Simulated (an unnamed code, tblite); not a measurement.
# CrBr2: which spin state is lowest

Is the quintet the ground state of CrBr2? Other spin states are computed and compared level by level.

Program: unnamed code, Gaussian basis. Level of theory: as each input shows. These are calculated values, not measurements.

Levels to be run: singlet, relaxed (GFN1-xTB, GFN2-xTB, PBE0-D4/def2-TZVP, PBE-D4/def2-TZVP, r2SCAN-D4/def2-TZVP, BHLYP-D4/def2-TZVP, LC-ωPBE/def2-TZVP, r2SCANh-D4/def2-TZVP, B2PLYP/def2-TZVP, B3LYP-D4/def2-TZVP, PBE-QIDH/def2-TZVP, LDA/def2-TZVP, HSE06-D4/def2-TZVP, ωB97X-V/def2-TZVP, HF/def2-TZVP, BLYP-D4/def2-TZVP, B97M-V/def2-TZVP, r2SCAN0-D4/def2-TZVP, CAM-B3LYP-D4/def2-TZVP, ωB97M-V/def2-TZVP, revPBE-D4/def2-TZVP, PBE+5HF/def2-TZVP, PBE+10HF/def2-TZVP, PBE+15HF/def2-TZVP, PBE+35HF/def2-TZVP, PBE+50HF/def2-TZVP, HF/STO-3G, MP2/def2-TZVP); triplet, relaxed (GFN1-xTB, GFN2-xTB, PBE0-D4/def2-TZVP, PBE-D4/def2-TZVP, r2SCAN-D4/def2-TZVP, LC-ωPBE/def2-TZVP, r2SCANh-D4/def2-TZVP); the quintet's energies come from earlier runs.

5 further runs of the same task are left out: 5 that didn't finish.

## 1. The geometry

The geometry is that of the quintet, from an earlier relaxation (PBE-D4/def2-TZVP).

3 atoms, charge 0, spin multiplicity 5.

Atoms are counted from 1 here; the program's logs count them from 0.

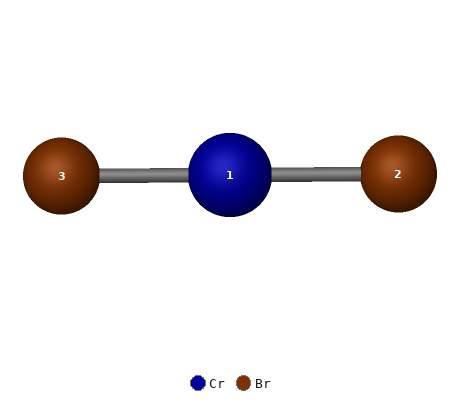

The geometry (chromium blue, bromine brown); atoms are numbered from 1 in the order of the file.

Formally the metal is d4. No spin-orbit coupling is included.

## 2. Relaxing the singlet

in.yaml reads:

```yaml
crystal:
  periodic: [false, false, false]
  atoms:
    - {symbol: Cr, position_ang: [-0.000110, -0.000064, -0.000010]}
    - {symbol: Br, position_ang: [-0.015844, -0.019938, 2.326331]}
    - {symbol: Br, position_ang: [0.015953, 0.020002, -2.326321]}
basis:
  gaussian: {orbitals: def2-TZVP}
hamiltonian: {xc: pbe, dispersion: d4}
scf: {lower_state_search: "off"}
output: {orbitals: {seedname: orbitals}}
relax: {f_tol: 0.02, max_steps: 100}
```

The run is started by

```sh
> dft run in.yaml --threads 2 --pin off --events-out ev --progress --plain --max-ram 4352MiB
```

The log of the run, shortened:

```text
Functional definition: PBE
  name "PBE"
  cite "Perdew, Burke & Ernzerhof, Phys. Rev. Lett. 77, 3865 (1996) doi:10.1103/PhysRevLett.77.3865"
  parent pbe
[...]
1181 factors; their error is unknown
[...]
mean field -168486.96529389 eV, -6191.7817699834 hartree, gradient 6.2e-7 eV, S^2 0.000000; 0 other end points of the search recorded, 0 dependent functions left out
[...]
reference -168486.96533412 eV, -6191.7817714619 hartree; 47, 47 occupied and 94, 94 virtual orbitals, 1181 factors
relax step   1: F+E_penalty+E_count = -168487.05588047 eV  Δ(F+E_penalty+E_count) = +0.000e0 eV  max|allowed force component| = 9.407e-1 eV/Å  Δτ_max = 0.0000 Å  (48 SCF iters, accepted)
[...]
relax step  11: F+E_penalty+E_count = -168487.15820801 eV  Δ(F+E_penalty+E_count) = -5.752e-4 eV  max|allowed force component| = 1.478e-2 eV/Å  Δτ_max = 0.0307 Å  (24 SCF iters, accepted)
Total energy: -168487.15824802 eV, -6191.7888609169 hartree
Atom 0 at    -0.390893    -0.228262    -0.004631 Å, force     0.005051     0.002949     0.000060 eV/Å
Atom 1 at     0.180842     0.095787     2.139260 Å, force    -0.002424    -0.001348    -0.014781 eV/Å
Atom 2 at     0.210050     0.132475    -2.134629 Å, force    -0.002626    -0.001601     0.014721 eV/Å
Dipole moment:    -0.145790    -0.085134    -0.001727 e Å
Checks for a lower state left out: stability, starts, cluster_reference, orbital_swaps, neighbouring_geometries, increment
```

Run time: 30 s. Hardware: 2 threads of Intel Xeon Platinum 8259CL at 2.50GHz, shared host.

Step by step: (the energy doesn't fall at every step)

```csv
step,energy from step 1 (eV),largest force component (eV/Å)
1,0.0000,0.9407
2,-0.0792,0.0294
3,-0.0793,0.0018
4,-0.0795,0.0074
5,-0.0801,0.0248
6,-0.0918,0.0509
7,-0.0964,0.0356
8,-0.0928,0.2995
9,-0.1018,0.0190
10,-0.1014,0.0551
11,-0.1023,0.0148
```

The force was under the threshold of 0.02 eV/Å already at step 3, but the program went on to step 11.

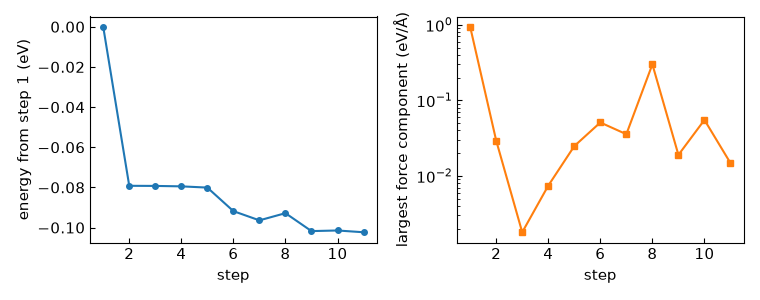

Energy and force, step by step.

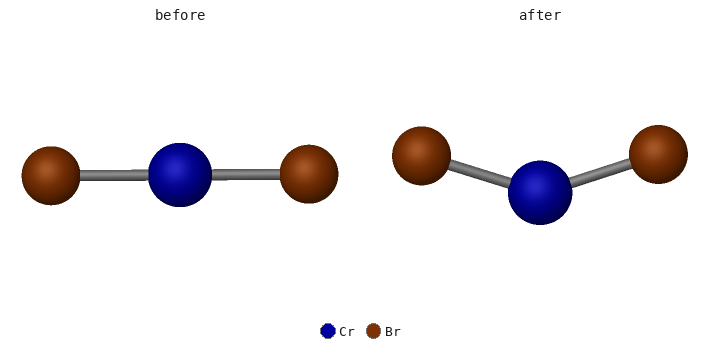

Before and after, at one scale.

Distances of close pairs at the start and the end, largest changes first:

```csv
bond,before (Å),after (Å),change (Å)
Cr1–Br2,2.326,2.242,-0.084
Cr1–Br3,2.326,2.242,-0.084
```

## 3. Singlet, first pass, PBE0-D4/def2-SVP

start.molden holds the orbitals of an earlier run on this state, given as this run's starting guess.

in.yaml reads:

```yaml
crystal:
  periodic: [false, false, false]
  atoms:
    - {symbol: Cr, position_ang: [-0.390893, -0.228262, -0.004631]}
    - {symbol: Br, position_ang: [0.180842, 0.095787, 2.139260]}
    - {symbol: Br, position_ang: [0.210050, 0.132475, -2.134629]}
basis:
  gaussian: {orbitals: def2-SVP, initial_orbitals: start.molden}
hamiltonian: {xc: pbe0, dispersion: d4}
output: {orbitals: {seedname: orbitals}}
```

Launched as before.

The log of the run, shortened:

```text
Functional definition: PBE0
  name "PBE0"
  cite "Adamo & Barone, J. Chem. Phys. 110, 6158 (1999) doi:10.1063/1.478522"
  cite "Perdew, Burke & Ernzerhof, Phys. Rev. Lett. 77, 3865 (1996) doi:10.1103/PhysRevLett.77.3865"
  parent pbe
[...]
961 factors; integrals over basis functions are off by at most 4.6e-4 eV
[...]
mean field -168470.85319274 eV, -6191.1896611876 hartree, gradient 3.6e-6 eV, S^2 0.000000; 4 other end points of the search recorded, 0 dependent functions left out
reference -168470.85323627 eV, -6191.1896627874 hartree; 47, 47 occupied and 48, 48 virtual orbitals, 961 factors
Total energy: -168470.93686236 eV, -6191.1927359892 hartree
```

Run time: 9.5 s. Hardware: 2 threads of Intel Xeon Platinum 8259CL at 2.50GHz, shared host.

Report: HOMO -7.00 eV, LUMO -3.45 eV.

## 4. Singlet, GFN1-xTB

Tight binding, by tblite at 300 K electronic temperature and without a spin-polarisation term:

```python
tblite.interface.Calculator('GFN1-xTB', numbers, positions, charge=0, uhf=0).singlepoint()
```

Energy -261.9540 eV, HOMO -10.31 eV, LUMO -10.16 eV.

## 5. Singlet, GFN2-xTB

Tight binding, by tblite at 300 K electronic temperature and without a spin-polarisation term:

```python
tblite.interface.Calculator('GFN2-xTB', numbers, positions, charge=0, uhf=0).singlepoint()
```

Energy -278.1097 eV, HOMO -9.61 eV, LUMO -9.20 eV.

## 6. Singlet, PBE0-D4/def2-TZVP

in.yaml: that of step 3 with these lines changed.

```diff
@@ -7,4 +7,5 @@
 basis:
-  gaussian: {orbitals: def2-SVP, initial_orbitals: start.molden}
+  gaussian: {orbitals: def2-TZVP, initial_orbitals: start.molden}
 hamiltonian: {xc: pbe0, dispersion: d4}
+scf: {omitted_lower_state_checks: [starts]}
 output: {orbitals: {seedname: orbitals}}
```

The command is unchanged.

The log of the run, shortened:

```text
Functional definition: PBE0
  name "PBE0"
  cite "Adamo & Barone, J. Chem. Phys. 110, 6158 (1999) doi:10.1063/1.478522"
  cite "Perdew, Burke & Ernzerhof, Phys. Rev. Lett. 77, 3865 (1996) doi:10.1103/PhysRevLett.77.3865"
  parent pbe
[...]
1071 factors; integrals over basis functions are off by at most 5.4e-4 eV
[...]
mean field -168491.94588738 eV, -6191.9648034182 hartree, gradient 1.8e-6 eV, S^2 0.000000; 0 other end points of the search recorded, 0 dependent functions left out
reference -168491.94591724 eV, -6191.9648045156 hartree; 47, 47 occupied and 94, 94 virtual orbitals, 1071 factors
Total energy: -168492.02954332 eV, -6191.9678777174 hartree
Checks for a lower state left out: starts
```

Wall time 9.5 s (2 threads of Intel Xeon Platinum 8259CL at 2.50GHz, shared host).

Report: HOMO -7.02 eV, LUMO -3.49 eV.

## 7. Singlet, PBE-D4/def2-TZVP

in.yaml: that of step 6 with these lines changed.

```diff
@@ -8,3 +8,3 @@
   gaussian: {orbitals: def2-TZVP, initial_orbitals: start.molden}
-hamiltonian: {xc: pbe0, dispersion: d4}
+hamiltonian: {xc: pbe, dispersion: d4}
 scf: {omitted_lower_state_checks: [starts]}
```

Launched as before.

The log of the run, shortened:

```text
Functional definition: PBE
  name "PBE"
  cite "Perdew, Burke & Ernzerhof, Phys. Rev. Lett. 77, 3865 (1996) doi:10.1103/PhysRevLett.77.3865"
  parent pbe
[...]
1181 factors; their error is unknown
[...]
mean field -168487.06146886 eV, -6191.7853043486 hartree, gradient 7.0e-7 eV, S^2 0.000000; 0 other end points of the search recorded, 0 dependent functions left out
reference -168487.06150886 eV, -6191.7853058186 hartree; 47, 47 occupied and 94, 94 virtual orbitals, 1181 factors
Total energy: -168487.15824801 eV, -6191.7888609165 hartree
Checks for a lower state left out: starts
```

Wall time 6.5 s (2 threads of Intel Xeon Platinum 8259CL at 2.50GHz, shared host).

From the report: HOMO -5.12 eV, LUMO -5.22 eV. Doubts: an empty level lies below a filled one.

## 8. Singlet, r2SCAN-D4/def2-TZVP

in.yaml: that of step 7 with these lines changed.

```diff
@@ -8,3 +8,3 @@
   gaussian: {orbitals: def2-TZVP, initial_orbitals: start.molden}
-hamiltonian: {xc: pbe, dispersion: d4}
+hamiltonian: {xc: r2scan, dispersion: d4}
 scf: {omitted_lower_state_checks: [starts]}
```

The command is unchanged.

The log of the run, shortened:

```text
Functional definition: r2SCAN
  name "r2SCAN"
  cite "Furness, Kaplan, Ning, Perdew & Sun, J. Phys. Chem. Lett. 11, 8208 (2020) doi:10.1021/acs.jpclett.0c02405"
  cite "Furness, Kaplan, Ning, Perdew & Sun, J. Phys. Chem. Lett. 11, 9248 (2020) doi:10.1021/acs.jpclett.0c03077"
  parent r2scan
[...]
1181 factors; their error is unknown
[...]
mean field -168512.58578149 eV, -6192.7233055366 hartree, gradient 8.5e-6 eV, S^2 0.000000; 0 other end points of the search recorded, 0 dependent functions left out
reference -168512.58579384 eV, -6192.7233059904 hartree; 47, 47 occupied and 94, 94 virtual orbitals, 1181 factors
Total energy: -168512.60539221 eV, -6192.7240262174 hartree
Checks for a lower state left out: starts
```

Wall time 16 s (2 threads of Intel Xeon Platinum 8259CL at 2.50GHz, shared host).

HOMO -5.51 eV, LUMO -4.93 eV.

## 9. Singlet, BHLYP-D4/def2-TZVP

in.yaml: that of step 8 with these lines changed.

```diff
@@ -8,3 +8,3 @@
   gaussian: {orbitals: def2-TZVP, initial_orbitals: start.molden}
-hamiltonian: {xc: r2scan, dispersion: d4}
+hamiltonian: {xc: {name: BHLYP}, dispersion: d4}
 scf: {omitted_lower_state_checks: [starts]}
```

Launched as before.

The log of the run, shortened:

```text
Functional definition: BHLYP
  name "BHLYP"
  cite "Becke, J. Chem. Phys. 98, 1372 (1993) doi:10.1063/1.464304"
  cite "Becke, Phys. Rev. A 38, 3098 (1988) doi:10.1103/PhysRevA.38.3098"
  cite "Lee, Yang & Parr, Phys. Rev. B 37, 785 (1988) doi:10.1103/PhysRevB.37.785"
[...]
1071 factors; integrals over basis functions are off by at most 5.4e-4 eV
[...]
mean field -168512.75514879 eV, -6192.7295296701 hartree, gradient 4.6e-6 eV, S^2 0.000000; 0 other end points of the search recorded, 0 dependent functions left out
reference -168512.75530304 eV, -6192.7295353386 hartree; 47, 47 occupied and 94, 94 virtual orbitals, 1071 factors
Total energy: -168512.92514637 eV, -6192.7357769661 hartree
Checks for a lower state left out: starts
```

It took 10 s on 2 threads of Intel Xeon Platinum 8259CL at 2.50GHz, shared host.

Report: HOMO -8.83 eV, LUMO -1.60 eV.

## 10. Singlet, LC-ωPBE/def2-TZVP

in.yaml: that of step 9 with these lines changed.

```diff
@@ -8,3 +8,3 @@
   gaussian: {orbitals: def2-TZVP, initial_orbitals: start.molden}
-hamiltonian: {xc: {name: BHLYP}, dispersion: d4}
+hamiltonian: {xc: {name: LC-wPBE}}
 scf: {omitted_lower_state_checks: [starts]}
```

The command is unchanged.

The log of the run, shortened:

```text
Functional definition: LC-wPBE
  name "LC-wPBE"
  cite "Vydrov & Scuseria, J. Chem. Phys. 125, 234109 (2006) doi:10.1063/1.2409292"
  cite "Heyd & Scuseria, J. Chem. Phys. 120, 7274 (2004) doi:10.1063/1.1668634"
  cite "Ernzerhof & Perdew, J. Chem. Phys. 109, 3313 (1998) doi:10.1063/1.476928"
  cite "Perdew, Burke & Ernzerhof, Phys. Rev. Lett. 77, 3865 (1996) doi:10.1103/PhysRevLett.77.3865"
  parent pbe
[...]
1181 factors; their error is unknown
293 factors; integrals over basis functions are off by at most 3.6e-5 eV
[...]
mean field -168489.31738218 eV, -6191.8682076338 hartree, gradient 4.0e-6 eV, S^2 0.000000; 0 other end points of the search recorded, 0 dependent functions left out
reference -168489.31738218 eV, -6191.8682076340 hartree; 47, 47 occupied and 94, 94 virtual orbitals, 1181 factors
Total energy: -168489.31738218 eV, -6191.8682076340 hartree
Checks for a lower state left out: starts
```

Wall time 11 s (2 threads of Intel Xeon Platinum 8259CL at 2.50GHz, shared host).

From the report: HOMO -9.92 eV, LUMO -1.21 eV.

## 11. Singlet, r2SCANh-D4/def2-TZVP

in.yaml: that of step 10 with these lines changed.

```diff
@@ -8,3 +8,3 @@
   gaussian: {orbitals: def2-TZVP, initial_orbitals: start.molden}
-hamiltonian: {xc: {name: LC-wPBE}}
+hamiltonian: {xc: {name: r2SCANh}, dispersion: d4}
 scf: {omitted_lower_state_checks: [starts]}
```

Same command.

The log of the run, shortened:

```text
Functional definition: r2SCANh
  name "r2SCANh"
  cite "Bursch, Neugebauer, Ehlert & Grimme, J. Chem. Phys. 156, 134105 (2022) doi:10.1063/5.0086040"
  cite "Furness, Kaplan, Ning, Perdew & Sun, J. Phys. Chem. Lett. 11, 8208 (2020) doi:10.1021/acs.jpclett.0c02405"
  cite "Furness, Kaplan, Ning, Perdew & Sun, J. Phys. Chem. Lett. 11, 9248 (2020) doi:10.1021/acs.jpclett.0c03077"
  parent r2scan
[...]
1223 factors; their error is unknown
[...]
mean field -168512.07250524 eV, -6192.7044429822 hartree, gradient 5.3e-6 eV, S^2 0.000000; 0 other end points of the search recorded, 0 dependent functions left out
reference -168512.07251649 eV, -6192.7044433960 hartree; 47, 47 occupied and 94, 94 virtual orbitals, 1223 factors
Total energy: -168512.09510370 eV, -6192.7052734605 hartree
Checks for a lower state left out: starts
```

It took 20 s on 2 threads of Intel Xeon Platinum 8259CL at 2.50GHz, shared host; peak memory 0.56 GiB.

From the report: HOMO -6.22 eV, LUMO -4.27 eV.

## 12. Singlet, B2PLYP/def2-TZVP

in.yaml: that of step 11 with these lines changed.

```diff
@@ -8,4 +8,3 @@
   gaussian: {orbitals: def2-TZVP, initial_orbitals: start.molden}
-hamiltonian: {xc: {name: r2SCANh}, dispersion: d4}
+hamiltonian: {xc: {name: B2PLYP}}
 scf: {omitted_lower_state_checks: [starts]}
-output: {orbitals: {seedname: orbitals}}
```

Same command.

The log of the run, shortened:

```text
Functional definition: B2PLYP
  name "B2PLYP"
  cite "Grimme, J. Chem. Phys. 124, 034108 (2006) doi:10.1063/1.2148954"
  cite "Becke, Phys. Rev. A 38, 3098 (1988) doi:10.1103/PhysRevA.38.3098"
  cite "Lee, Yang & Parr, Phys. Rev. B 37, 785 (1988) doi:10.1103/PhysRevB.37.785"
[...]
1071 factors; integrals over basis functions are off by at most 5.4e-4 eV
[...]
23 core orbitals not correlated: weight in the atoms' cores, before any rotation towards them, 1.000 or more for the frozen orbitals, at most 0.000 for the correlated occupied ones
reference -168479.59117452 eV, -6191.5107760951 hartree; 24, 24 occupied and 94, 94 virtual orbitals, 1071 factors
second order -30.77037555 eV of doubles, -0.00000000 eV of singles
Total energy: -168487.89917592 eV, -6191.8160895152 hartree
Checks for a lower state left out: starts
```

Wall time 13 s (2 threads of Intel Xeon Platinum 8259CL at 2.50GHz, shared host).

 Doubts: restricted state is unstable towards broken spin symmetry.

## 13. Singlet, B3LYP-D4/def2-TZVP

in.yaml: that of step 12 with these lines changed.

```diff
@@ -8,3 +8,4 @@
   gaussian: {orbitals: def2-TZVP, initial_orbitals: start.molden}
-hamiltonian: {xc: {name: B2PLYP}}
+hamiltonian: {xc: {name: B3LYP}, dispersion: d4}
 scf: {omitted_lower_state_checks: [starts]}
+output: {orbitals: {seedname: orbitals}}
```

Same command.

The log of the run, shortened:

```text
Functional definition: B3LYP
  name "B3LYP"
  cite "Stephens, Devlin, Chabalowski & Frisch, J. Phys. Chem. 98, 11623 (1994) doi:10.1021/j100096a001"
  cite "Becke, Phys. Rev. A 38, 3098 (1988) doi:10.1103/PhysRevA.38.3098"
  cite "Lee, Yang & Parr, Phys. Rev. B 37, 785 (1988) doi:10.1103/PhysRevB.37.785"
  cite "Vosko, Wilk & Nusair, Can. J. Phys. 58, 1200 (1980) doi:10.1139/p80-159"
[...]
1071 factors; integrals over basis functions are off by at most 5.4e-4 eV
[...]
mean field -168516.46121467 eV, -6192.8657250791 hartree, gradient 3.5e-6 eV, S^2 0.000000; 0 other end points of the search recorded, 0 dependent functions left out
reference -168516.46144267 eV, -6192.8657334581 hartree; 47, 47 occupied and 94, 94 virtual orbitals, 1071 factors
Total energy: -168516.62301458 eV, -6192.8716711161 hartree
Checks for a lower state left out: starts
```

Run time: 9 s. Hardware: 2 threads of Intel Xeon Platinum 8259CL at 2.50GHz, shared host.

HOMO -6.74 eV, LUMO -3.83 eV.

## 14. Singlet, PBE-QIDH/def2-TZVP

in.yaml: that of step 13 with these lines changed.

```diff
@@ -8,4 +8,3 @@
   gaussian: {orbitals: def2-TZVP, initial_orbitals: start.molden}
-hamiltonian: {xc: {name: B3LYP}, dispersion: d4}
+hamiltonian: {xc: {name: PBE-QIDH}}
 scf: {omitted_lower_state_checks: [starts]}
-output: {orbitals: {seedname: orbitals}}
```

Launched as before.

The log of the run, shortened:

```text
Functional definition: PBE-QIDH
  name "PBE-QIDH"
  cite "Brémond, Sancho-García, Pérez-Jiménez & Adamo, J. Chem. Phys. 141, 031101 (2014) doi:10.1063/1.4890314"
  cite "Perdew, Burke & Ernzerhof, Phys. Rev. Lett. 77, 3865 (1996) doi:10.1103/PhysRevLett.77.3865"
[...]
1071 factors; integrals over basis functions are off by at most 5.4e-4 eV
[...]
23 core orbitals not correlated: weight in the atoms' cores, before any rotation towards them, 1.000 or more for the frozen orbitals, at most 0.000 for the correlated occupied ones
reference -168461.36403141 eV, -6190.8409409407 hartree; 24, 24 occupied and 94, 94 virtual orbitals, 1071 factors
second order -28.13789698 eV of doubles, -0.00000000 eV of singles
Total energy: -168470.74333041 eV, -6191.1856238212 hartree
Checks for a lower state left out: starts
```

Run time: 17 s. Hardware: 2 threads of Intel Xeon Platinum 8259CL at 2.50GHz, shared host.

 Doubts: restricted state is unstable towards broken spin symmetry.

## 15. Singlet, LDA/def2-TZVP

in.yaml: that of step 14 with these lines changed.

```diff
@@ -8,3 +8,4 @@
   gaussian: {orbitals: def2-TZVP, initial_orbitals: start.molden}
-hamiltonian: {xc: {name: PBE-QIDH}}
+hamiltonian: {xc: lda}
 scf: {omitted_lower_state_checks: [starts]}
+output: {orbitals: {seedname: orbitals}}
```

Launched as before.

The log of the run, shortened:

```text
Functional definition: SPW92
  name "SPW92"
  cite "Dirac, Proc. Camb. Phil. Soc. 26, 376 (1930) doi:10.1017/S0305004100016108"
  cite "Slater, Phys. Rev. 81, 385 (1951) doi:10.1103/PhysRev.81.385"
  cite "Perdew & Wang, Phys. Rev. B 45, 13244 (1992) doi:10.1103/PhysRevB.45.13244"
[...]
1181 factors; their error is unknown
[...]
mean field -168259.54955366 eV, -6183.4243956780 hartree, gradient 2.1e-6 eV, S^2 0.000000; 0 other end points of the search recorded, 0 dependent functions left out
reference -168259.54959169 eV, -6183.4243970756 hartree; 47, 47 occupied and 94, 94 virtual orbitals, 1181 factors
Total energy: -168259.54959169 eV, -6183.4243970756 hartree
Checks for a lower state left out: starts
```

Wall time 3.6 s (2 threads of Intel Xeon Platinum 8259CL at 2.50GHz, shared host).

Report: HOMO -5.23 eV, LUMO -5.61 eV. Doubts: an empty level lies below a filled one.

## 16. Singlet, HSE06-D4/def2-TZVP

in.yaml: that of step 15 with these lines changed.

```diff
@@ -8,3 +8,3 @@
   gaussian: {orbitals: def2-TZVP, initial_orbitals: start.molden}
-hamiltonian: {xc: lda}
+hamiltonian: {xc: hse06, dispersion: d4}
 scf: {omitted_lower_state_checks: [starts]}
```

Launched as before.

The log of the run, shortened:

```text
Functional definition: HSE06
  name "HSE06"
  cite "Heyd, Scuseria & Ernzerhof, J. Chem. Phys. 118, 8207 (2003) doi:10.1063/1.1564060"
  cite "Krukau, Vydrov, Izmaylov & Scuseria, J. Chem. Phys. 125, 224106 (2006) doi:10.1063/1.2404663"
  cite "Heyd & Scuseria, J. Chem. Phys. 120, 7274 (2004) doi:10.1063/1.1668634"
  cite "Ernzerhof & Perdew, J. Chem. Phys. 109, 3313 (1998) doi:10.1063/1.476928"
[...]
1071 factors; integrals over basis functions are off by at most 5.4e-4 eV
65 factors; integrals over basis functions are off by at most 6.1e-6 eV
[...]
mean field -168491.98629158 eV, -6191.9662882455 hartree, gradient 8.0e-6 eV, S^2 0.000000; 0 other end points of the search recorded, 0 dependent functions left out
reference -168491.98633140 eV, -6191.9662897088 hartree; 47, 47 occupied and 94, 94 virtual orbitals, 1071 factors
Total energy: -168492.06734941 eV, -6191.9692670657 hartree
Checks for a lower state left out: starts
```

It took 9.5 s on 2 threads of Intel Xeon Platinum 8259CL at 2.50GHz, shared host.

Report: HOMO -6.60 eV, LUMO -3.87 eV.

## 17. Singlet, ωB97X-V/def2-TZVP

in.yaml: that of step 16 with these lines changed.

```diff
@@ -8,3 +8,3 @@
   gaussian: {orbitals: def2-TZVP, initial_orbitals: start.molden}
-hamiltonian: {xc: hse06, dispersion: d4}
+hamiltonian: {xc: {name: wB97X-V}}
 scf: {omitted_lower_state_checks: [starts]}
```

The command is unchanged.

The log of the run, shortened:

```text
Functional definition: wB97X-V
  name "wB97X-V"
  cite "Mardirossian & Head-Gordon, Phys. Chem. Chem. Phys. 16, 9904 (2014) doi:10.1039/C3CP54374A"
  cite "Becke, J. Chem. Phys. 107, 8554 (1997) doi:10.1063/1.475007"
  cite "Vydrov & Van Voorhis, J. Chem. Phys. 133, 244103 (2010) doi:10.1063/1.3521275"
[...]
      + integral(e_c_pw_opposite_spin*poly(b97_u_opposite, cos0, cos1)) + vv10(b, c)
[...]
1071 factors; integrals over basis functions are off by at most 5.4e-4 eV
191 factors; integrals over basis functions are off by at most 7.8e-5 eV
[...]
mean field -168497.53086659 eV, -6192.1700476186 hartree, gradient 5.4e-6 eV, S^2 0.000000; 0 other end points of the search recorded, 0 dependent functions left out
reference -168497.53086473 eV, -6192.1700475502 hartree; 47, 47 occupied and 94, 94 virtual orbitals, 1071 factors
Total energy: -168497.53086473 eV, -6192.1700475502 hartree
Checks for a lower state left out: starts
```

Wall time 31 s (2 threads of Intel Xeon Platinum 8259CL at 2.50GHz, shared host).

Report: HOMO -9.67 eV, LUMO -1.11 eV.

[end of part 1 of 3]
